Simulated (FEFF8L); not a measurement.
# EXAFS of LaBi at the Bi L₃ edge

LaBi (space group Fm3̄m, No. 225), a = 6.565 Å. The EXAFS of the Bi atoms was computed with FEFF from the structure: scattering paths within 6.5 Å, amplitude factor 1. Left: the oscillations, weighted by k². Right: the size of their Fourier transform over k from 3 to 14.5 1/Å. Ticks at the foot mark the neighbours' distances.

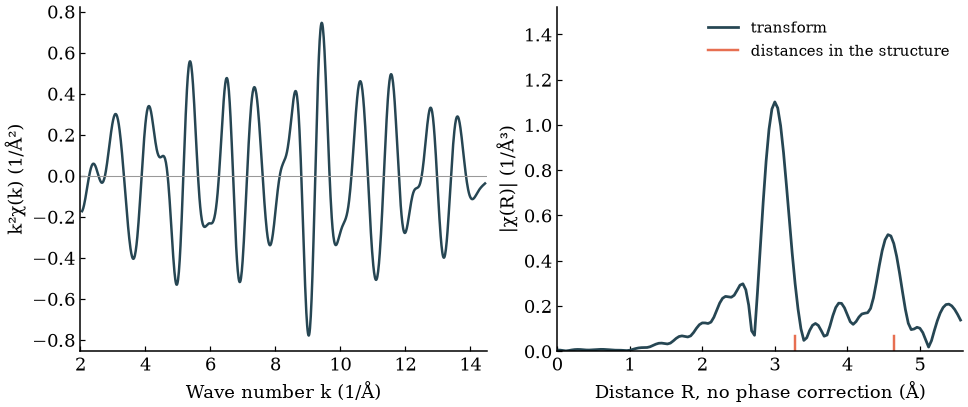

The nearest neighbours are six La at 3.28 Å and 12 Bi at 4.64 Å. The transform's peaks needn't stand at these distances: no phase correction is made, shells interfere, scattering over several neighbours adds peaks of its own, and a heavy neighbour alone can give two peaks. The highest peak lies at 3.00 Å. Thermal motion is put in for 77 K by a Debye model, whose Debye temperature of 110 K is assumed. As all pairs share one Debye temperature, stiff bonds come out too soft and soft ones too stiff.

Wall times in the study that this comes from, which may hold more runs than are used here (FEFF8L, LaBi, core hole full), all on 1 thread of Arm Neoverse N1, shared host:

| run | wall time |
| --- | --- |
| EXAFS paths | 1.1 s |
| EXAFS from stored paths | 0.08 s |

Each time is that of one step. Some steps read the files of earlier runs, which need not all be listed here.
